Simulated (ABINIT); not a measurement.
Two runs on TlBr (Pm-3m).

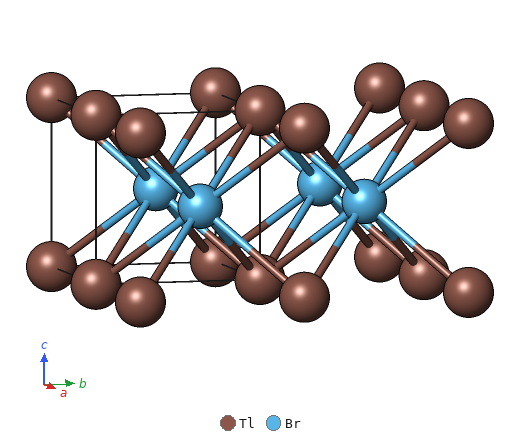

The structure (thallium brown, bromine blue). 2×2×1 cells are drawn. Some periodic images of atoms are drawn too.

```
Tl Br
1.0
     3.98000    0.00000    0.00000
     0.00000    3.98000    0.00000
     0.00000    0.00000    3.98000
Tl Br
1 1
Direct
  0.00000 0.00000 0.00000
  0.50000 0.50000 0.50000
```

The cell and positions come from the Crystallography Open Database and are kept as given unless a step says otherwise. Spin-orbit coupling is left out unless a run names it.

The first (ABINIT, G0W0 on PBE, norm-conserving files, 4×4×4 mesh, 162 bands, screening to 152.4 eV, Godby-Needs plasmon pole) moved the gap on the mesh from 1.86 eV to 3.44 eV.

**Question.** What gap does the second give (ABINIT, G0W0 on PBE, norm-conserving files, 4×4×4 mesh, 486 bands, screening to 283 eV, Godby-Needs plasmon pole)?

3.57 eV, that is +0.13 eV from the first. More bands and a higher cutoff deepen the correlation part, unequally for the two edges.

In the G0W0 run levels were corrected at 2 k points alone, so a gap called «on the mesh» is the least over those, and an edge elsewhere would be missed.

The 4×4×4 mesh is coarse for this cell, which bears on the long-range parts of exchange and screening.

Wall times in the study that this comes from, which may hold more runs than are used here (ABINIT, PBE, TlBr, 2 atoms, cutoff 34 Ha), all on 8 MPI ranks of Intel Xeon 6975P-C (Granite Rapids), shared host:

| run | k-mesh | bands | screening cutoff | frequencies | wall time |
| --- | --- | --- | --- | --- | --- |
| SCF | 6×6×6 | – | – | – | 8.2 s |
| states at fixed density | 4×4×4 | 1172 | – | – | 66 s |
| screening | 4×4×4 | 162 | 5.6 Ha | plasmon pole | 34 s |
| G0W0 self-energy | 4×4×4 | 162 | 5.6 Ha | plasmon pole | 9.9 s |
| screening | 4×4×4 | 486 | 10.4 Ha | plasmon pole | 4.3 min |
| G0W0 self-energy | 4×4×4 | 486 | 10.4 Ha | plasmon pole | 2.5 min |

Each time is that of one step. Some steps read the files of earlier runs, which need not all be listed here.

[Paths, hosts, dates, memory and timing lines, banners, echoed tables and standing remarks are left out of the program output.]

[Logs are printed without paths, hosts, clocks, repeated set-up lines and the standing remarks that a program may print on its own settings, such as how far it seeks lower states.]

[Runs of the session that timed out or met a known fault of the program may be left out.]

[Hosts, paths, dates, database ids (printed as entryN), source tags and the programs' standing remarks are cut or masked in the printed files.]

[G0W0 gaps are taken among the corrected bands and points alone; a level outside them can change the order at an edge.]

[Where the unnamed code stands beside ABINIT at settings called matched, ABINIT's density can come from a denser mesh and the files from another edition; pairs whose starting gaps differed by over 0.03 eV were left out, so agreement reads better than it is.]
